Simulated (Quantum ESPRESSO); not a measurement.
# Al₂O₃ seen along its three axes

Al₂O₃ (space group R3̄c, No. 167), with a = 4.816 Å and c = 13.140 Å. The picture shows the structure after relaxing cell and atoms with PBE in Quantum ESPRESSO.

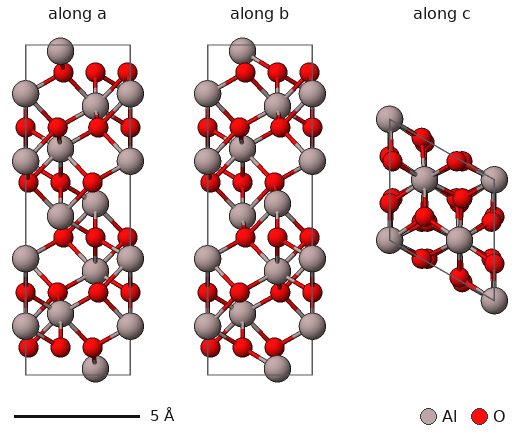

Down c the outline of the cell is a rhombus with angles of 60° and 120°, 4.82 Å on a side. The other two views show the cell's height c = 13.14 Å.

Atoms that lie behind one another merge in such a view: the 46 balls drawn show at 36 places down a, 36 places down b and 28 places down c.

Cost of the run (Quantum ESPRESSO's pw.x, cell relaxation, PBE, Al2O3, 10 atoms, k-mesh 6×6×6, cutoff 789.1 eV): 2.5 min of wall time on 4 MPI ranks of Arm Neoverse V1, shared host.

[This study's Quantum ESPRESSO runs used version 7.5.]
